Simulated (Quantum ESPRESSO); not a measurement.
## Run report: KSr$_{3}$, fields calculation (part 1 of 3)

- system: KSr$_{3}$ (4 atoms in the cell)
- method: Kohn-Sham DFT of a periodic cell, vdW-DF-C09, PseudoDojo 0.4.1 SR PBE standard, no spin polarisation (Quantum ESPRESSO 7.5)

The structure derives from a Materials Project entry.

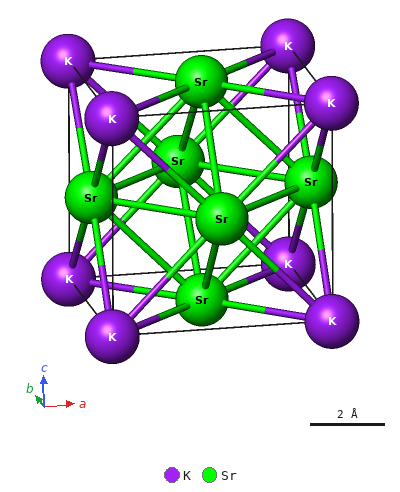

*The structure as given in the input (ball-and-stick view of the cell of the calculation, seen slightly off an axis). An atom can appear more than once, as a periodic image.*

Near neighbours in the periodic cell (some may lie outside the picture): K has 12 Sr at 4.24 to 4.39 Å; Sr has 4 K at 4.24 to 4.39 Å and 8 Sr at 4.25 to 4.40 Å.

**The input**
```
&CONTROL
  calculation = 'scf'
  prefix = 'pwscf'
  outdir = './tmp'
  pseudo_dir = './pseudo'
  tprnfor = .true.
  tstress = .true.
  disk_io = 'low'
/
&SYSTEM
  ibrav = 0
  A = 6.1282815
  nat = 4
  ntyp = 2
  ecutwfc = 74
  nbnd = 28
  input_dft = 'vdw-df-c09'
  occupations = 'smearing'
  smearing = 'gaussian'
  degauss = 0.00999582
/
&ELECTRONS
  conv_thr = 8d-10
  electron_maxstep = 120
  mixing_beta = 0.5
/
ATOMIC_SPECIES
K     39.0983 K.upf
Sr    87.6200 Sr.upf
CELL_PARAMETERS alat
   0.9999208571    0.0108862640    0.0063063471
   0.0108862640    1.0010066036    0.0067153606
   0.0063063471    0.0067153606    1.0003505485
ATOMIC_POSITIONS alat
K      1.0032261828    0.0201232210    1.0025809250
Sr     0.5006349698    0.0113717191    0.5044969486
Sr     0.0102558988    0.5014032150    0.5070382658
Sr     0.5155299679    0.5100270581    1.0062635609
K_POINTS automatic
4 4 4 0 0 0
```

**File pp_density.in**
```
&INPUTPP
  prefix = 'pwscf'
  outdir = './tmp'
  filplot = 'density.dat'
  plot_num = 0
/
&PLOT
  nfile = 1
  filepp(1) = 'density.dat'
  iflag = 3
  output_format = 6
  fileout = 'density.cube'
/
```

**File pp_potential.in**
```
&INPUTPP
  prefix = 'pwscf'
  outdir = './tmp'
  filplot = 'potential.dat'
  plot_num = 11
/
&PLOT
  nfile = 1
  filepp(1) = 'potential.dat'
  iflag = 3
  output_format = 6
  fileout = 'potential.cube'
/
```

**File pp_elf.in**
```
&INPUTPP
  prefix = 'pwscf'
  outdir = './tmp'
  filplot = 'elf.dat'
  plot_num = 8
/
&PLOT
  nfile = 1
  filepp(1) = 'elf.dat'
  iflag = 3
  output_format = 6
  fileout = 'elf.cube'
/
```

**File pp_potential_ks.in**
```
&INPUTPP
  prefix = 'pwscf'
  outdir = './tmp'
  filplot = 'potential_ks.dat'
  plot_num = 1
/
&PLOT
  nfile = 1
  filepp(1) = 'potential_ks.dat'
  iflag = 3
  output_format = 6
  fileout = 'potential_ks.cube'
/
```

Machine: 1 thread of Intel Xeon (Sapphire Rapids), 16 GiB of memory available, shared host.

Run as:
```bash
OMP_NUM_THREADS=1 pw.x -in pw.in > pw.out
OMP_NUM_THREADS=1 pp.x -in pp_density.in > pp_density.out
OMP_NUM_THREADS=1 pp.x -in pp_potential.in > pp_potential.out
OMP_NUM_THREADS=1 pp.x -in pp_elf.in > pp_elf.out
OMP_NUM_THREADS=1 pp.x -in pp_potential_ks.in > pp_potential_ks.out
```

**Output**
```
This program is part of the open-source Quantum ESPRESSO suite
     for quantum simulation of materials; please cite
         "P. Giannozzi et al., J. Phys.:Condens. Matter 21 395502 (2009);
         "P. Giannozzi et al., J. Phys.:Condens. Matter 29 465901 (2017);
         "P. Giannozzi et al., J. Chem. Phys. 152 154105 (2020);
          URL
     in publications or presentations arising from this work. More details at

     IMPORTANT: XC functional enforced from input :
     Exchange-correlation= VDW-DF-C09
                           (   1   4  16   0   1   0   0)
     Any further DFT definition will be discarded
     Please, verify this is what you really want

     G-vector sticks info
     --------------------
     sticks:   dense  smooth     PW     G-vecs:    dense   smooth      PW
     Sum        3165    3165    877               133799   133799   19575

     Using Slab Decomposition

     bravais-lattice index     =            0
     lattice parameter (alat)  =      11.5808  a.u.
     unit-cell volume          =    1554.8183 (a.u.)^3
     number of atoms/cell      =            4
     number of atomic types    =            2
     number of electrons       =        39.00
     number of Kohn-Sham states=           28
     kinetic-energy cutoff     =      74.0000  Ry
     charge density cutoff     =     296.0000  Ry
     scf convergence threshold =      8.0E-10
     mixing beta               =       0.5000
     number of iterations used =            8  plain     mixing
     Exchange-correlation= VDW-DF-C09
                           (   1   4  16   0   1   0   0)

     celldm(1)=  11.580774  celldm(2)=   0.000000  celldm(3)=   0.000000
     celldm(4)=   0.000000  celldm(5)=   0.000000  celldm(6)=   0.000000

     crystal axes: (cart. coord. in units of alat)
               a(1) = (   0.999921   0.010886   0.006306 )
               a(2) = (   0.010886   1.001007   0.006715 )
               a(3) = (   0.006306   0.006715   1.000351 )

     reciprocal axes: (cart. coord. in units 2 pi/alat)
               b(1) = (  1.000236 -0.010836 -0.006233 )
               b(2) = ( -0.010836  0.999157 -0.006639 )
               b(3) = ( -0.006233 -0.006639  0.999733 )

     PseudoPot. # 1 for K  read from file:
     K.upf
     Pseudo is Norm-conserving + core correction, Zval =  9.0
     Generated using ONCVPSP code by D. R. Hamann
     Using radial grid of 2222 points,  6 beta functions with:
                l(1) =   0
                l(2) =   0
                l(3) =   1
                l(4) =   1
                l(5) =   2
                l(6) =   2

     PseudoPot. # 2 for Sr read from file:
     Sr.upf
     Pseudo is Norm-conserving + core correction, Zval = 10.0
     Generated using ONCVPSP code by D. R. Hamann
     Using radial grid of 1834 points,  6 beta functions with:
                l(1) =   0
                l(2) =   0
                l(3) =   1
                l(4) =   1
                l(5) =   2
                l(6) =   2

     atomic species   valence    mass     pseudopotential
     K                 9.00    39.09830     K ( 1.00)
     Sr               10.00    87.62000     Sr( 1.00)

     No symmetry found

   Cartesian axes

     site n.     atom                  positions (alat units)
         1        K      tau(   1) = (   1.0032262   0.0201232   1.0025809  )
         2        Sr     tau(   2) = (   0.5006350   0.0113717   0.5044969  )
         3        Sr     tau(   3) = (   0.0102559   0.5014032   0.5070383  )
         4        Sr     tau(   4) = (   0.5155300   0.5100271   1.0062636  )

     number of k points=    36  Gaussian smearing, width (Ry)=  0.0100
                       cart. coord. in units 2pi/alat
        k(    1) = (   0.0000000   0.0000000   0.0000000), wk =   0.0312500
        k(    2) = (  -0.0015582  -0.0016598   0.2499334), wk =   0.0625000
        k(    3) = (   0.0031164   0.0033195  -0.4998667), wk =   0.0312500
        k(    4) = (  -0.0027090   0.2497892  -0.0016598), wk =   0.0625000
        k(    5) = (  -0.0042672   0.2481294   0.2482736), wk =   0.0625000
        k(    6) = (   0.0004074   0.2531087  -0.5015265), wk =   0.0625000
        k(    7) = (  -0.0011508   0.2514490  -0.2515931), wk =   0.0625000
        k(    8) = (   0.0054180  -0.4995784   0.0033195), wk =   0.0312500
        k(    9) = (   0.0038598  -0.5012382   0.2532529), wk =   0.0625000
        k(   10) = (   0.0085345  -0.4962589  -0.4965472), wk =   0.0312500
        k(   11) = (   0.2500591  -0.0027090  -0.0015582), wk =   0.0625000
        k(   12) = (   0.2485009  -0.0043688   0.2483751), wk =   0.0625000
        k(   13) = (   0.2531756   0.0006105  -0.5014249), wk =   0.0625000
        k(   14) = (   0.2516173  -0.0010493  -0.2514916), wk =   0.0625000
        k(   15) = (   0.2473501   0.2470802  -0.0032180), wk =   0.0625000
        k(   16) = (   0.2457919   0.2454204   0.2467154), wk =   0.0625000
        k(   17) = (   0.2504665   0.2503997  -0.5030847), wk =   0.0625000
        k(   18) = (   0.2489083   0.2487399  -0.2531513), wk =   0.0625000
        k(   19) = (   0.2554771  -0.5022874   0.0017613), wk =   0.0625000
        k(   20) = (   0.2539189  -0.5039472   0.2516947), wk =   0.0625000
        k(   21) = (   0.2585936  -0.4989679  -0.4981054), wk =   0.0625000
        k(   22) = (   0.2570354  -0.5006277  -0.2481721), wk =   0.0625000
        k(   23) = (   0.2527681  -0.2524982   0.0001015), wk =   0.0625000
        k(   24) = (   0.2512099  -0.2541580   0.2500349), wk =   0.0625000
        k(   25) = (   0.2558846  -0.2491787  -0.4997652), wk =   0.0625000
        k(   26) = (   0.2543263  -0.2508385  -0.2498318), wk =   0.0625000
        k(   27) = (  -0.5001182   0.0054180   0.0031164), wk =   0.0312500
        k(   28) = (  -0.5016764   0.0037583   0.2530498), wk =   0.0625000
        k(   29) = (  -0.4970018   0.0087376  -0.4967503), wk =   0.0312500
        k(   30) = (  -0.5028272   0.2552072   0.0014567), wk =   0.0625000
        k(   31) = (  -0.5043855   0.2535475   0.2513900), wk =   0.0625000
        k(   32) = (  -0.4997108   0.2585268  -0.4984100), wk =   0.0625000
        k(   33) = (  -0.5012690   0.2568670  -0.2484767), wk =   0.0625000
        k(   34) = (  -0.4947002  -0.4941604   0.0064360), wk =   0.0312500
        k(   35) = (  -0.4962584  -0.4958201   0.2563693), wk =   0.0625000
        k(   36) = (  -0.4915837  -0.4908408  -0.4934308), wk =   0.0312500

     Dense  grid:   133799 G-vectors     FFT dimensions: (  64,  64,  64)

     Initial potential from superposition of free atoms

     starting charge      38.9557, renormalised to      39.0000

     %%%%%%%%%%%%%%%%%%%%%%%%%%%%%%%%%%%%%%%%%%%%%%%%%%%%%%%%%%%%%%%%%%%%%%%%
     %                                                                      %
     % You are using vdW-DF, which was implemented by the Thonhauser group. %
     % Please cite the following two papers that made this development      %
     % possible and the two reviews that describe the various versions:     %
     %                                                                      %
     %   T. Thonhauser et al., PRL 115, 136402 (2015).                      %
     %   T. Thonhauser et al., PRB 76, 125112 (2007).                       %
     %   K. Berland et al., Rep. Prog. Phys. 78, 066501 (2015).             %
     %   D.C. Langreth et al., J. Phys.: Condens. Matter 21, 084203 (2009). %
     %                                                                      %
     % If you are calculating stress with vdW-DF, please also cite:         %
     %                                                                      %
     %   R. Sabatini et al., J. Phys.: Condens. Matter 24, 424209 (2012).   %
     %                                                                      %
     %%%%%%%%%%%%%%%%%%%%%%%%%%%%%%%%%%%%%%%%%%%%%%%%%%%%%%%%%%%%%%%%%%%%%%%%

     %%%%%%%%%%%%%%%%%%%%%%%%%%%%%%%%%%%%%%%%%%%%%%%%%%%%%%%%%%%%%%%%%%%%%%%%
     %                                                                      %
     %  vdW-DF NEWS:                                                        %
     %                                                                      %
     %  * vdW-DF3 is now available. DOI: 10.1021/acs.jctc.0c00471           %
     %    use with input_dft = 'vdW-DF3-opt1' or 'vdW-DF3-opt2'             %
     %                                                                      %
     %  * Unscreened and range-separated hybrid vdW-DF-cx functionals       %
     %    DOI: 10.1063/1.4986522 and 10.1088/1361-648X/ac2ad2               %
     %    use with input_dft = 'vdW-DF-cx0'    and 'vdW-DF-ahcx'            %
     %  * Unscreened and range-separated hybrid vdW-DF2-b86r functionals    %
     %    DOI: 10.1063/1.4986522 and DOI: 10.1103/PhysRevX.12.041003        %
     %    use with input_dft = 'vdW-DF2-br0' and 'vdW-DF2-ahbr'             %
     %                                                                      %
     %%%%%%%%%%%%%%%%%%%%%%%%%%%%%%%%%%%%%%%%%%%%%%%%%%%%%%%%%%%%%%%%%%%%%%%%

     Starting wfcs are   20 randomized atomic wfcs +    8 random wfcs

     Self-consistent Calculation

     iteration #  1     ecut=    74.00 Ry     beta= 0.50
     Davidson diagonalization with overlap
     ethr =  1.00E-02,  avg # of iterations =  7.9

     Threshold (ethr) on eigenvalues was too large:
     Diagonalizing with lowered threshold

     Davidson diagonalization with overlap
     c_bands:  3 eigenvalues not converged
     c_bands:  1 eigenvalues not converged
     c_bands:  1 eigenvalues not converged
     c_bands:  1 eigenvalues not converged
     c_bands:  1 eigenvalues not converged
     c_bands:  1 eigenvalues not converged
     c_bands:  1 eigenvalues not converged
     c_bands:  1 eigenvalues not converged
     c_bands:  1 eigenvalues not converged
     c_bands:  1 eigenvalues not converged
     c_bands:  1 eigenvalues not converged
     c_bands:  1 eigenvalues not converged
     ethr =  2.55E-05,  avg # of iterations = 16.1

     total energy              =    -265.21208319 Ry
     estimated scf accuracy    <       0.00892833 Ry

     iteration #  2     ecut=    74.00 Ry     beta= 0.50
     Davidson diagonalization with overlap
     ethr =  2.29E-05,  avg # of iterations =  2.5

     total energy              =    -265.21384809 Ry
     estimated scf accuracy    <       0.00117323 Ry

     iteration #  3     ecut=    74.00 Ry     beta= 0.50
     Davidson diagonalization with overlap
     c_bands:  1 eigenvalues not converged
     c_bands:  1 eigenvalues not converged
     ethr =  3.01E-06,  avg # of iterations =  8.2

     total energy              =    -265.21419740 Ry
     estimated scf accuracy    <       0.00023923 Ry

     iteration #  4     ecut=    74.00 Ry     beta= 0.50
     Davidson diagonalization with overlap
     ethr =  6.13E-07,  avg # of iterations =  3.7

     total energy              =    -265.21425821 Ry
     estimated scf accuracy    <       0.00004326 Ry

     iteration #  5     ecut=    74.00 Ry     beta= 0.50
     Davidson diagonalization with overlap
     ethr =  1.11E-07,  avg # of iterations =  2.9

     total energy              =    -265.21427203 Ry
     estimated scf accuracy    <       0.00000757 Ry

     iteration #  6     ecut=    74.00 Ry     beta= 0.50
     Davidson diagonalization with overlap
     ethr =  1.94E-08,  avg # of iterations =  2.6

     total energy              =    -265.21427389 Ry
     estimated scf accuracy    <       0.00000013 Ry

     iteration #  7     ecut=    74.00 Ry     beta= 0.50
     Davidson diagonalization with overlap
     ethr =  3.32E-10,  avg # of iterations =  5.5

     total energy              =    -265.21427404 Ry
     estimated scf accuracy    <       0.00000003 Ry

     iteration #  8     ecut=    74.00 Ry     beta= 0.50
     Davidson diagonalization with overlap
     c_bands:  1 eigenvalues not converged
     ethr =  7.68E-11,  avg # of iterations =  2.6

     total energy              =    -265.21427404 Ry
     estimated scf accuracy    <          3.8E-09 Ry

     iteration #  9     ecut=    74.00 Ry     beta= 0.50
     Davidson diagonalization with overlap
     ethr =  9.82E-12,  avg # of iterations =  3.3

     End of self-consistent calculation

          k = 0.0000 0.0000 0.0000 ( 16715 PWs)   bands (ev):

   -32.5338 -32.5228 -32.5221 -27.0171 -14.5942 -14.5867 -14.5850 -14.5346
   -14.5332 -14.5306 -14.4702 -14.4660 -14.4645 -10.5546 -10.5525 -10.5449
     0.8861   3.8167   3.9488   3.9517   4.8313   4.8558   4.8639   5.3697
     5.3817   5.3868   6.7705   6.9269

          k =-0.0016-0.0017 0.2499 ( 16694 PWs)   bands (ev):

   -32.5323 -32.5242 -32.5223 -27.0171 -14.5849 -14.5754 -14.5743 -14.5367
   -14.5355 -14.5327 -14.4828 -14.4754 -14.4698 -10.5550 -10.5542 -10.5456
     1.1964   3.2579   4.0771   4.2574   4.8756   4.9084   5.0083   5.2729
     5.2828   5.6489   6.5025   6.9169

          k = 0.0031 0.0033-0.4999 ( 16720 PWs)   bands (ev):

   -32.5299 -32.5265 -32.5223 -27.0171 -14.5745 -14.5595 -14.5529 -14.5454
   -14.5403 -14.5334 -14.5061 -14.4825 -14.4754 -10.5560 -10.5553 -10.5461
     1.9052   2.2673   4.3758   4.7646   4.9443   5.0036   5.1271   5.1523
     5.2658   6.0688   6.2480   6.3261

          k =-0.0027 0.2498-0.0017 ( 16707 PWs)   bands (ev):

   -32.5323 -32.5241 -32.5223 -27.0171 -14.5831 -14.5772 -14.5741 -14.5369
   -14.5357 -14.5325 -14.4829 -14.4741 -14.4710 -10.5560 -10.5530 -10.5457
     1.1960   3.2561   4.0769   4.2576   4.8818   4.9016   5.0105   5.2768
     5.2822   5.6454   6.4971   6.9563

          k =-0.0043 0.2481 0.2483 ( 16711 PWs)   bands (ev):

   -32.5312 -32.5245 -32.5230 -27.0171 -14.5870 -14.5718 -14.5601 -14.5478
   -14.5367 -14.5181 -14.5041 -14.4802 -14.4638 -10.5560 -10.5539 -10.5464
     1.4853   3.4553   3.5742   4.3840   4.6798   4.9441   5.1255   5.2185
     5.4344   5.6107   6.1539   6.8279

          k = 0.0004 0.2531-0.5015 ( 16718 PWs)   bands (ev):

   -32.5288 -32.5265 -32.5233 -27.0171 -14.5782 -14.5665 -14.5540 -14.5442
   -14.5415 -14.5242 -14.5087 -14.4891 -14.4655 -10.5561 -10.5554 -10.5466
     2.1864   2.5070   4.0016   4.1966   4.9507   5.0494   5.0737   5.1666
     5.3854   5.7893   6.1708   6.3541

          k =-0.0012 0.2514-0.2516 ( 16698 PWs)   bands (ev):

   -32.5309 -32.5249 -32.5229 -27.0171 -14.5813 -14.5717 -14.5564 -14.5509
   -14.5377 -14.5203 -14.5053 -14.4802 -14.4659 -10.5563 -10.5543 -10.5460
     1.5023   3.4197   3.5473   4.4044   4.7314   4.9537   5.1197   5.2068
     5.4250   5.6332   6.2049   6.8679

          k = 0.0054-0.4996 0.0033 ( 16710 PWs)   bands (ev):

   -32.5299 -32.5265 -32.5223 -27.0171 -14.5713 -14.5627 -14.5530 -14.5442
   -14.5413 -14.5337 -14.5060 -14.4809 -14.4769 -10.5576 -10.5534 -10.5464
     1.9038   2.2666   4.3745   4.7623   4.9587   4.9918   5.1366   5.1480
     5.2640   6.0690   6.2381   6.3255

          k = 0.0039-0.5012 0.2533 ( 16727 PWs)   bands (ev):

   -32.5288 -32.5265 -32.5234 -27.0171 -14.5782 -14.5645 -14.5558 -14.5453
   -14.5405 -14.5242 -14.5088 -14.4889 -14.4656 -10.5572 -10.5542 -10.5467
     2.1854   2.5066   4.0020   4.1979   4.9472   5.0440   5.0781   5.1711
     5.3843   5.7894   6.1678   6.3550

          k = 0.0085-0.4963-0.4965 ( 16748 PWs)   bands (ev):

   -32.5269 -32.5264 -32.5254 -27.0171 -14.5917 -14.5542 -14.5458 -14.5438
   -14.5420 -14.5396 -14.5035 -14.4955 -14.4574 -10.5569 -10.5550 -10.5469
     2.9462   2.9555   3.0112   3.4937   4.9991   5.2557   5.4033   5.4473
     5.4555   5.4761   5.8489   6.2507

          k = 0.2501-0.0027-0.0016 ( 16706 PWs)   bands (ev):

   -32.5324 -32.5236 -32.5228 -27.0171 -14.5832 -14.5771 -14.5743 -14.5368
   -14.5353 -14.5326 -14.4825 -14.4745 -14.4713 -10.5560 -10.5530 -10.5457
     1.1968   3.2599   4.0772   4.2563   4.8819   4.9016   5.0089   5.2729
     5.2793   5.6521   6.5006   6.9507

          k = 0.2485-0.0044 0.2484 ( 16705 PWs)   bands (ev):

   -32.5312 -32.5242 -32.5233 -27.0171 -14.5869 -14.5716 -14.5605 -14.5480
   -14.5363 -14.5178 -14.5045 -14.4805 -14.4635 -10.5560 -10.5539 -10.5464
     1.4864   3.4567   3.5752   4.3835   4.6823   4.9415   5.1270   5.2079
     5.4369   5.6142   6.1541   6.8272

          k = 0.2532 0.0006-0.5014 ( 16708 PWs)   bands (ev):

   -32.5288 -32.5265 -32.5233 -27.0171 -14.5780 -14.5667 -14.5537 -14.5459
   -14.5406 -14.5245 -14.5081 -14.4893 -14.4651 -10.5561 -10.5555 -10.5466
     2.1871   2.5074   4.0054   4.1992   4.9489   5.0439   5.0717   5.1656
     5.3823   5.7876   6.1709   6.3537

          k = 0.2516-0.0010-0.2515 ( 16695 PWs)   bands (ev):

   -32.5310 -32.5245 -32.5232 -27.0171 -14.5814 -14.5716 -14.5570 -14.5510
   -14.5372 -14.5200 -14.5053 -14.4806 -14.4656 -10.5562 -10.5544 -10.5459
     1.5025   3.4230   3.5500   4.4028   4.7318   4.9514   5.1169   5.2006
     5.4278   5.6351   6.2015   6.8606

          k = 0.2474 0.2471-0.0032 ( 16711 PWs)   bands (ev):

   -32.5313 -32.5241 -32.5234 -27.0171 -14.5890 -14.5710 -14.5608 -14.5480
   -14.5364 -14.5170 -14.5040 -14.4807 -14.4627 -10.5560 -10.5537 -10.5466
     1.4802   3.4679   3.5837   4.3783   4.6644   4.9383   5.1313   5.2136
     5.4381   5.6046   6.1413   6.8052

          k = 0.2458 0.2454 0.2467 ( 16730 PWs)   bands (ev):
```

Timing: the Quantum ESPRESSO run behind this (4 atoms in its input) took 13 min of wall time on one thread of Intel Xeon Platinum 8488C (Sapphire Rapids). The machine was shared, so the time is rough.
